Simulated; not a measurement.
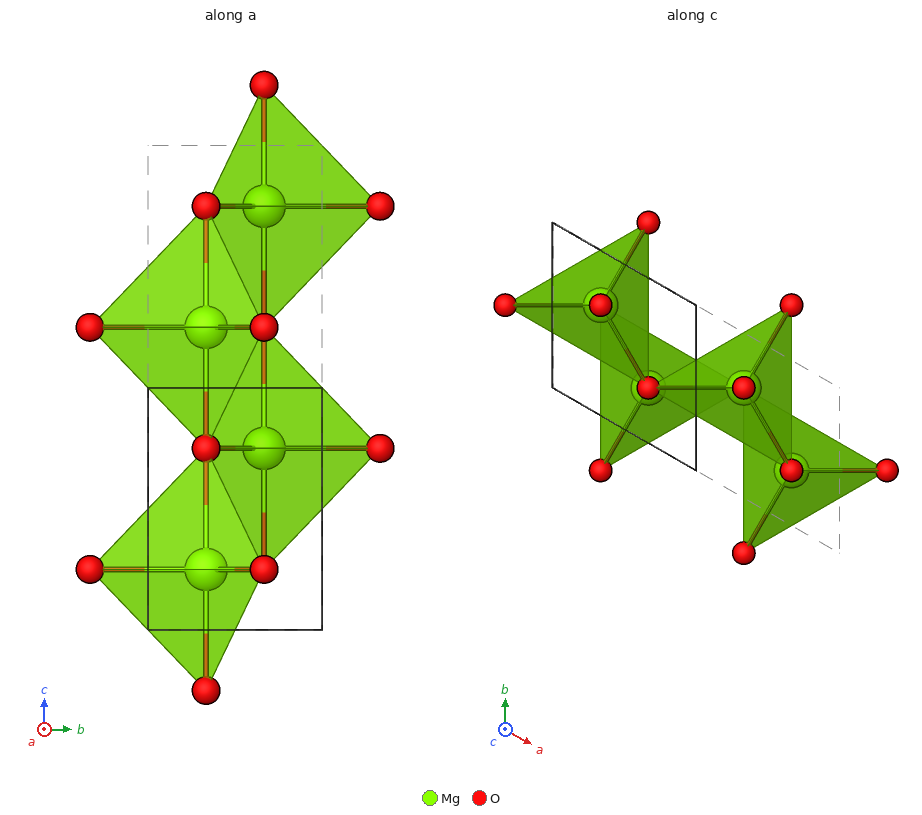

Polyhedral drawing of the structure, looking along the a axis and along the c axis. A block of 2×1×2 cells is shown, with one conventional unit cell in solid outline. A few atoms beyond the faces are included.

MgO, space group P6_3/mmc (No. 194), a = 3.49 Å, b = 3.49 Å, c = 4.20 Å, α = 90.00°, β = 90.00°, γ = 120.00°.

Computational set-up: DFT PBE, scalar-relativistic, plane waves, PAW, cutoff 420 eV, a 12×12×6 sampling of the Brillouin zone, Gaussian smearing of 0.02 eV, no spin polarisation.

> Metal or not?

An insulator at this level, with a gap of 3.41 eV on the k-mesh (the true edges may lie between mesh points, so the gap can be somewhat smaller).

The initial geometry was a structure listed in the Materials Project. The cell was then strained or its atoms displaced on purpose. It was relaxed at fixed volume with DFT PBE, scalar-relativistic, plane waves, PAW.

Run time: the PBE fixed-volume relaxation behind this (4 atoms in its input) took 6.4 s (wall time) on one thread of Arm Neoverse V2, with a peak memory of 0.33 GiB. The host was shared with other jobs. The program was a development build.
